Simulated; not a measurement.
# Ta_i (6-fold void) in KTaO3 (Pm-3m), charge +2, part 2 of 3

Wanted: the geometry of Ta_i (6-fold void) at charge +2 in KTaO3 (Pm-3m), and the states that it brings. We take a cell of 40 host atoms with 1 Ta put in.

Plane-wave PAW DFT, LDA, PBEsol and r2SCAN; relaxation and single points of a defect supercell at fixed charge in a uniform background.

So far: Starting point; Geometry, LDA.

### Step 2. Geometry, LDA (continued)

Level of this step: plane-wave PAW DFT, LDA; relaxation of all atoms of a defect supercell at fixed charge in a uniform background.

Step by step (22 of 27):

| step | energy less that of the first step (eV) | largest force component (eV/Å) |
| --- | --- | --- |
| 1 | 0.0000 | 13.7900 |
| 2 | -4.5309 | 5.2279 |
| 3 | -5.9782 | 1.9414 |
| 5 | -6.3323 | 0.2318 |
| 6 | -6.3697 | 0.6418 |
| 7 | -6.1144 | 1.5185 |
| 8 | -6.7097 | 0.9223 |
| 10 | -6.7564 | 1.0998 |
| 11 | -6.8104 | 0.3133 |
| 12 | -6.8126 | 0.6375 |
| 13 | -6.8417 | 0.2942 |
| 15 | -6.8853 | 0.4536 |
| 16 | -6.9338 | 0.3439 |
| 17 | -7.0568 | 0.7584 |
| 18 | -7.1924 | 0.7121 |
| 20 | -7.2924 | 0.4389 |
| 21 | -7.3279 | 0.1727 |
| 22 | -7.3261 | 0.2451 |
| 23 | -7.3351 | 0.0352 |
| 25 | -7.3354 | 0.0259 |
| 26 | -7.3356 | 0.0044 |
| 27 | -7.3356 | 0.0044 |

Relaxation steps 7, 22 were tried and not accepted.

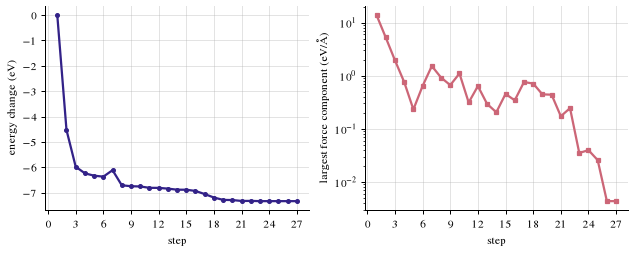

Energy and largest force along the relaxation.

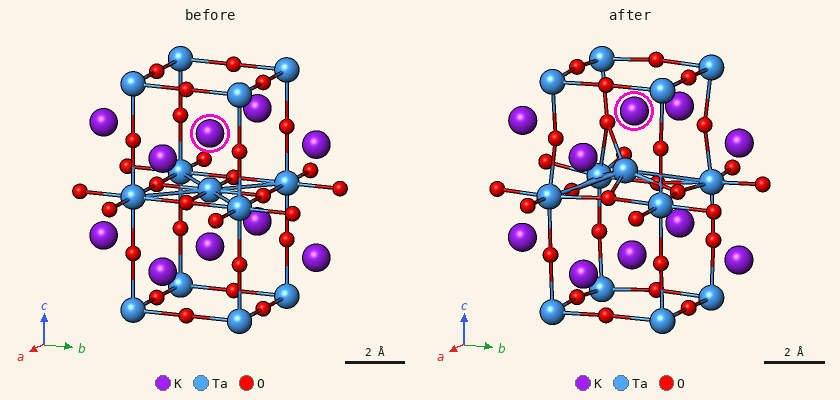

Before and after: the atoms that start within 5 Å of the centre. K1, which moves most, is ringed if it is among them.

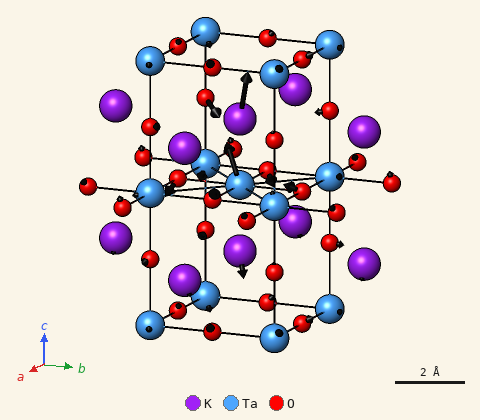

Displacements in the relaxation from the typed sites near the centre, exaggerated, the mean shift taken out; the longest in the cell stands for 0.84 Å.

The atoms that moved most (Å, from the sites as typed, ahead of the random displacement, the mean shift of all atoms taken out):

| atom | dx | dy | dz | length |
| --- | --- | --- | --- | --- |
| K1 | 0.226 | 0.224 | 0.774 | 0.837 |
| Ta41 | -0.385 | -0.383 | 0.516 | 0.749 |
| O4 | 0.421 | 0.422 | -0.184 | 0.624 |
| O3 | -0.185 | 0.006 | -0.270 | 0.327 |
| O5 | 0.005 | -0.183 | -0.268 | 0.325 |
| O23 | -0.309 | -0.082 | 0.051 | 0.324 |
| O15 | -0.083 | -0.307 | 0.049 | 0.322 |
| K6 | 0.072 | 0.071 | -0.259 | 0.278 |

The largest force component ends at 0.0044 eV/Å, within the tolerance of 0.01 eV/Å. The energy fell by 7.34 eV, counted from the randomly displaced start.

Neighbours of Ta41 at the end:

| atom | distance (Å) |
| --- | --- |
| O3 | 1.981 |
| O5 | 1.981 |
| O4 | 2.090 |
| O23 | 2.126 |
| O15 | 2.126 |
| K1 | 2.394 |
| Ta2 | 2.503 |
| K6 | 2.825 |

### Step 3. Single point

The relaxed structure is kept and the sampling changed to a 2×2×2 shifted mesh. This run also reports how far each state near the gap is spread, and the spin density at the nuclei.

The sampling is now a 2×2×2 shifted mesh.

qp2_M1.point/input.yaml reads:

```yaml
crystal:
  checkpoint: "../qp2_M1.relax.run"
  host: checkpoint
total_charge: 2
basis:
  ecutwfc: 420
  xc_grid: 2
hamiltonian:
  xc: lda
kpoints:
  mp_grid: { grid: [2, 2, 2], shift: [0.5, 0.5, 0.5] }
magnetization:
  spin_polarized: true
  initial_magnetization: 1
  spin_locking: { lock_magnetization: hard }
scf:
  occupations: { method: fermi_dirac, width: 0.01 }
  max_iter: 100
output:
  forces: true
  eigenvalues: true
  charged_corrections:
    epsilon: 5.45
    static_epsilon: 231.95
    defect_position: [0.25, 0.25, 1.0]
  eigenstates: { localisation: true }
  populations: true
  efg: {}
checkpoint:
  write: "../qp2_M1.point.run"
  compress: false
  write_wavefunctions: false
  write_every: 100000
```

Launch:

```sh
dft run input.yaml --threads 4 --pin off --max-ram 6594MiB --backend cpu --events-out ev --progress --plain --runs-dir out
```

Numbers of over 12 decimals in the logs are rounded to 6 here.

The program printed:

```text
[...]
crystal.checkpoint: the structure is that of <dir>, a `relax` run, at its step 27: its result, under lda at a charge of 2 e; 41 atoms read, 1 with a starting moment; this run starts in the magnetic order that was found there; [...]
Ta: output.efg is read without spin–orbit coupling, which moves field gradients at and beside such atoms by some per cent and up to a factor of two; PAW files take it under magnetization.noncollinear and magnetization.spin_orbit
[...]
Crystal: 41 atoms, lattice volume = 493.780 Å³
Basis set: ecut = 420 eV, 9771 PW (Γ), exchange–correlation on 108×108×108 points (8 copies of the dense FFT grid, shifted against one another)
Bands: 207, of which v1, the nominal top of the filled ones, is band 166 counted from 1 (165 counted from 0)
Symmetry: 1 space group operations
[...]
k-points: 4 of 8 (time reversal used)
[...]
Starting moments: Σ|m| = 1 μB on 1 of 41 sites
[...]
SCF iter   1: F=—  HF=-112515.664170 eV  |F-HF|=—  |Δ(HF+E_count)|=         —  Δρ=3.28e-2 (↑3.28e-2 ↓3.24e-2)  dr2=2.42e1  dr2_m=1.20e-1  M=1.000 μB ∫|m|=1.037 μB  β_m=0.30  ethr=3.10e-3  ⟨swp⟩=6.0  Hψ=6894  notcnv=0  defer=108
[...]
SCF iter  13: F=-112509.073800 eV  HF=-112509.073800 eV  |F-HF|=8.60e-9  |Δ(HF+E_count)|=   1.48e-8  Δρ=8.05e-7 (↑8.02e-7 ↓8.05e-7)  dr2=1.13e-8  dr2_m=3.10e-11  M=1.000 μB ∫|m|=1.031 μB  ethr=3.02e-11  ⟨swp⟩=11.5  Hψ=7738  notcnv=0
SCF 1 converged in 13 iterations: F = -112509.073800 eV  dr2 = 1.13e-8
[...]
SCF converged after 13 iterations
Stability checked in part: among states of this total moment the steps that led to this state did not find it unstable. No probe was made; neither looks for a lower state of another moment (fixed_total_moment; see scf.lower_state_search)
Magnetization: 1.0000 μB (166.0000 up, 165.0000 down)
Absolute magnetization: 1.0335 μB (∫|ρ↑−ρ↓|, with the PAW one-centre terms)
[...]
Per-site moments (μB) at R_I (Å): [(0.028095, 0.949733), (0.037153, 0.785944), (0.019945, 0.816980), [... 38 left out ...]
Free energy (F): -112509.073800 eV
[...]
Internal energy: -112509.073785 eV  (E = F + TS)
E sigma→0 (E₀):  -112509.073793 eV
Entropy (-TS):   -0.000015 eV (-0.000 meV/atom)
Fermi energy:    12.453077 (↑ 12.462560, ↓ 12.048977) eV
[...]
--- Forces (eV/Å), atoms counted from 1 ---
  atom   1  K     -0.01061866    -0.00950754    -0.03314239
  atom   2  Ta    -0.09628146    -0.09480729    -0.09328359
  atom   3  O      0.08043872     0.06617194     0.02829979
  atom   4  O      0.01064663     0.01033876     0.01556049
  atom   5  O      0.06616115     0.08054206     0.02904043
  atom   6  K      0.00677647     0.00712974    -0.00020549
  [... 8 atoms left out ...]
  atom  15  O     -0.23187258     0.02758264    -0.02862812
  [... 6 atoms left out ...]
  atom  22  Ta     0.02637111     0.01451039    -0.04027559
  atom  23  O      0.02886387    -0.23093180    -0.02937386
  [... 8 atoms left out ...]
  atom  32  Ta    -0.06104726    -0.06078837    -0.04124242
  [... 8 atoms left out ...]
  atom  41  Ta     0.12326669     0.12103415     0.12378256
  max |Σ_I F_I| component: 9.01e-6 eV/Å
--- PAW observables at the nuclei: V_zz in 10²¹ V/m², potentials from the cell's mean, atoms counted from 1 ---
  atom   1  K  V_zz =   +10.106790   η = 0.1273   by run symmetry: allowed
            electrostatic potential = -2073.100931 V   contact ρ = 34519.573798 e/Å³   contact ρ_s (e/Å³): all electrons +0.595646, valence +0.610964
  [... 2 lines on atoms farther from the defect left out ...]
  atom   3  O  V_zz =    -2.415977   η = 0.8885   by run symmetry: allowed
[...]
atom   4  O  V_zz =    +4.236272   η = 0.6566   by run symmetry: allowed
[...]
atom   5  O  V_zz =    -2.413625   η = 0.8925   by run symmetry: allowed
[...]
atom   6  K  V_zz =    +3.820548   η = 0.1681   by run symmetry: allowed
[...]
atom  15  O  V_zz =    +3.117607   η = 0.7278   by run symmetry: allowed
[...]
atom  22  Ta V_zz =    +8.153064   η = 0.6961   by run symmetry: allowed
[...]
atom  23  O  V_zz =    +3.106250   η = 0.7275   by run symmetry: allowed
[...]
atom  32  Ta V_zz =   +14.839204   η = 0.2978   by run symmetry: allowed
[...]
atom  41  Ta V_zz =   +56.746680   η = 0.8673   by run symmetry: allowed
[...]
--- Charged-cell corrections in eV (Makov–Payne, q = +2.000 e, ε = 5.450 of the electrons, 231.950 with the ions) ---
[...]
E_corr1          = +1.896905  (monopole, q²α_M/2εL)
  F Makov-Payne    = n/a  (the rows are of the electrons' constant alone; dft place-levels tells what screens the charge)
[...]
--- Band table (eV; the first three rows and the last of 8) ---
[...]
[... further k-points left out ...]
--- Löwdin populations: 41 sites ---
  site symbol       q [e]    m [muB]
     0      K      8.1076     0.0162
     1     Ta     11.6211     0.1072
     2      O      6.6156     0.0223
     3      O      6.6985     0.0065
     4      O      6.6158     0.0222
     5      K      8.1750     0.0064
  [... 8 atoms left out ...]
    14      O      6.6847     0.0015
  [... 6 atoms left out ...]
    21     Ta     11.4425     0.0625
    22      O      6.6848     0.0014
  [... 8 atoms left out ...]
    31     Ta     11.3804     0.0441
  [... 8 atoms left out ...]
    40     Ta     11.8928     0.4066
  spilling = 0.005169 (of n_electrons = 331.000000)
```

The job ended after 73 s (4 threads of Intel Xeon Platinum 8488C (Sapphire Rapids), shared host; peak memory 2.4 GiB).

Under LDA at a 2×2×2 shifted mesh the largest force component on this structure is 0.23 eV/Å, so it isn't at rest in these settings.

States next to the filling edge at the first k-point, on the run's own zero (eigenstates.tsv). The participation number counts the atoms that a state is spread over, of 41; bands count from 0.

| spin | band | energy (eV) | occupation | participation | largest share on | share |
| --- | --- | --- | --- | --- | --- | --- |
| down | 159 | 9.058 | 1.00 | 11.3 | O8 | 0.14 |
| down | 160 | 9.185 | 1.00 | 14.9 | O10 | 0.11 |
| down | 161 | 9.208 | 1.00 | 13.3 | O34 | 0.12 |
| down | 162 | 9.258 | 1.00 | 18.1 | O34 | 0.09 |
| down | 163 | 9.370 | 1.00 | 13.3 | O18 | 0.12 |
| down | 164 | 11.523 | 1.00 | 7.2 | Ta41 | 0.27 |
| down | 165 | 12.566 | 0.00 | 19.8 | Ta41 | 0.12 |
| down | 166 | 12.674 | 0.00 | 17.9 | Ta37 | 0.13 |
| down | 167 | 12.676 | 0.00 | 16.3 | Ta32 | 0.14 |
| down | 168 | 12.805 | 0.00 | 15.7 | Ta37 | 0.13 |
| down | 169 | 12.844 | 0.00 | 14.7 | Ta7 | 0.16 |
| up | 160 | 9.172 | 1.00 | 14.6 | O10 | 0.11 |
| up | 161 | 9.205 | 1.00 | 13.3 | O34 | 0.12 |
| up | 162 | 9.254 | 1.00 | 17.8 | O34 | 0.09 |
| up | 163 | 9.367 | 1.00 | 13.4 | O18 | 0.12 |
| up | 164 | 11.443 | 1.00 | 7.1 | Ta41 | 0.28 |
| up | 165 | 12.358 | 1.00 | 8.8 | Ta41 | 0.30 |
| up | 166 | 12.633 | 0.00 | 14.5 | Ta37 | 0.17 |
| up | 167 | 12.649 | 0.00 | 16.9 | Ta32 | 0.13 |
| up | 168 | 12.772 | 0.00 | 16.2 | Ta37 | 0.12 |
| up | 169 | 12.809 | 0.00 | 14.9 | Ta7 | 0.16 |
| up | 170 | 12.973 | 0.00 | 13.7 | Ta41 | 0.17 |

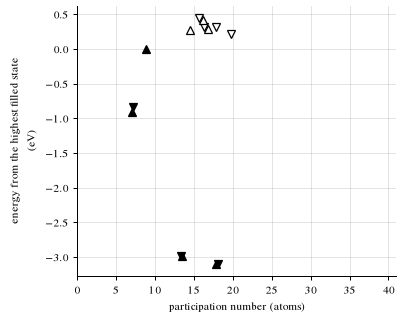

States next to the filling edge at the first k-point: energy against spread. Filled marks are occupied, open marks empty; triangles up and down are the spins.

Under LDA at the first k-point of a 2×2×2 shifted mesh, the highest filled state is spin up, spread over 9 of 41 atoms, and the lowest empty one, 0.21 eV above it, is spin down, spread over 20 of 41 atoms.

Valence electrons by atom (Löwdin), nearest atoms first, with the excess over far atoms of the same element, which can also hold differences between inequivalent host sites (the log counts sites from 0):

| atom | distance from the centre (Å) | electrons | excess |
| --- | --- | --- | --- |
| Ta41 | 0.75 | 11.893 | 0.506 |
| O23 | 1.67 | 6.685 | -0.015 |
| O15 | 1.67 | 6.685 | -0.016 |
| O5 | 2.17 | 6.616 | -0.084 |
| O3 | 2.18 | 6.616 | -0.085 |
| K6 | 2.24 | 8.175 | -0.024 |
| K1 | 2.77 | 8.108 | -0.092 |
| Ta32 | 2.77 | 11.380 | -0.007 |

The largest moments in the atoms' spheres: Ta41 0.16, Ta2 0.04, K1 0.03, Ta7 0.03, Ta22 0.02, Ta12 0.02 μB.

Isotropic hyperfine couplings from the contact spin densities (Fermi contact term with core polarisation, no dipolar part), the largest:

| atom | isotope | distance from the centre (Å) | contact spin density (e/Å³) | A (MHz) |
| --- | --- | --- | --- | --- |
| Ta41 | 181Ta | 0.75 | 9.31 | 747.6 |
| Ta2 | 181Ta | 2.94 | -0.395 | -31.8 |
| K1 | 39K | 2.77 | 0.596 | 18.4 |
| Ta22 | 181Ta | 2.90 | -0.180 | -14.5 |
| Ta7 | 181Ta | 4.70 | -0.180 | -14.5 |
| Ta12 | 181Ta | 2.90 | -0.180 | -14.4 |
| K6 | 39K | 2.24 | 0.414 | 12.8 |
| Ta27 | 181Ta | 4.86 | -0.148 | -11.9 |
| Ta17 | 181Ta | 4.86 | -0.147 | -11.8 |
| Ta32 | 181Ta | 2.77 | -0.0991 | -8.0 |

### Step 4. Levels and charges at this geometry, PBEsol

PBEsol on the same structure is run to see how far the result rests on the functional, though not on the errors that semilocal functionals share; the sampling changes too, to one point at (¼, ¼, ¼), so differences hold both changes. This run also reports how far each state near the gap is spread, and the spin density at the nuclei.

The sampling is now one point at (¼, ¼, ¼).

qp2_M1.pbesol/input.yaml, as its differences from qp2_M1.point/input.yaml of step 3:

```diff
@@ -8,5 +8,5 @@
 hamiltonian:
-  xc: lda
+  xc: pbesol
 kpoints:
-  mp_grid: { grid: [2, 2, 2], shift: [0.5, 0.5, 0.5] }
+  mp_grid: { grid: [1, 1, 1], shift: [0.25, 0.25, 0.25] }
 magnetization:
@@ -29,3 +29,4 @@
 checkpoint:
-  write: "../qp2_M1.point.run"
+  read: "../qp2_M1.relax.run"
+  write: "../qp2_M1.pbesol.run"
   compress: false
```

The program printed:

```text
[...]
Warning: checkpoint.read: hamiltonian.xc differs: saved lda, current pbesol; the SCF iterates under this deck's functional from the saved state
[...]
Crystal: 41 atoms, lattice volume = 493.780 Å³
Basis set: ecut = 420 eV, 9771 PW (Γ), exchange–correlation on 108×108×108 points (8 copies of the dense FFT grid, shifted against one another)
Bands: 207, of which v1, the nominal top of the filled ones, is band 166 counted from 1 (165 counted from 0)
Symmetry: 1 space group operations
[...]
k-points: 1
[...]
Starting moments: Σ|m| = 1 μB on 41 of 41 sites; this step starts from the density that it was given
[...]
SCF iter  10: F=-113912.854248 eV  HF=-113912.854248 eV  |F-HF|=3.58e-9  |Δ(HF+E_count)|=   6.48e-9  Δρ=5.82e-7 (↑5.82e-7 ↓5.09e-7)  dr2=6.27e-9  dr2_m=1.04e-10  M=1.000 μB ∫|m|=1.071 μB  ethr=7.14e-12  ⟨swp⟩=3.0  Hψ=900  notcnv=0
[...]
atom  32  Ta V_zz =   +15.237664   η = 0.3157   by run symmetry: allowed
[...]
atom  41  Ta V_zz =   +54.491335   η = 0.8773   by run symmetry: allowed
[...]
E_corr1          = +1.896905  (monopole, q²α_M/2εL)
[...]
--- Band table (eV) ---
[...]
--- Löwdin populations: 41 sites ---
  site symbol       q [e]    m [muB]
     0      K      8.1062     0.0169
     1     Ta     11.5958     0.0977
     2      O      6.6249     0.0226
     3      O      6.7110     0.0038
     4      O      6.6250     0.0226
     5      K      8.1733     0.0070
  [... 8 atoms left out ...]
    14      O      6.6964     0.0056
  [... 6 atoms left out ...]
    21     Ta     11.4172     0.0520
    22      O      6.6965     0.0054
  [... 8 atoms left out ...]
    31     Ta     11.3517     0.0346
  [... 8 atoms left out ...]
    40     Ta     11.8872     0.4686
  spilling = 0.005168 (of n_electrons = 331.000000)
[key lines of the parts left out:]
SCF converged after 10 iterations
Magnetization: 1.0000 μB (166.0000 up, 165.0000 down)
Free energy (F): -113912.854248 eV
Fermi energy:    12.756139 (↑ 12.765986, ↓ 12.366500) eV
```

The job ended after 24 s (4 threads; peak memory 1.4 GiB; 84 s of CPU time).

Under PBEsol at one point at (¼, ¼, ¼) the largest force component on this structure is 0.25 eV/Å, so it isn't at rest in these settings.

Under PBEsol at one point at (¼, ¼, ¼), the highest filled state is spin up, spread over 8 of 41 atoms, and the lowest empty one, 0.28 eV above it, is spin down, spread over 20 of 41 atoms.

The largest moments in the atoms' spheres: Ta41 0.18, Ta2 0.03, K1 0.03, Ta7 0.02, K6 0.02, O3 0.02 μB.

Isotropic hyperfine couplings from the contact spin densities (Fermi contact term with core polarisation, no dipolar part), the largest:

| atom | isotope | distance from the centre (Å) | contact spin density (e/Å³) | A (MHz) |
| --- | --- | --- | --- | --- |
| Ta41 | 181Ta | 0.75 | 11.9 | 953.1 |
| Ta2 | 181Ta | 2.94 | -0.369 | -29.7 |
| K1 | 39K | 2.77 | 0.741 | 22.9 |
| Ta7 | 181Ta | 4.70 | -0.234 | -18.8 |
| K6 | 39K | 2.24 | 0.521 | 16.1 |

(Continued in part 3 of 3.)

[Logs are printed without paths, hosts, clocks, repeated set-up lines and the standing remarks that a program may print on its own settings, such as how far it seeks lower states.]

[Hosts, paths, dates, database ids (printed as entryN), source tags and the programs' standing remarks are cut or masked in the printed files.]

[A defect's name tells the site on which it was built; relaxed atoms can leave that site.]

[For some hosts the program warned that the k-mesh of the response run may be too coarse for force constants and the static dielectric constant; such warnings are not shown here.]
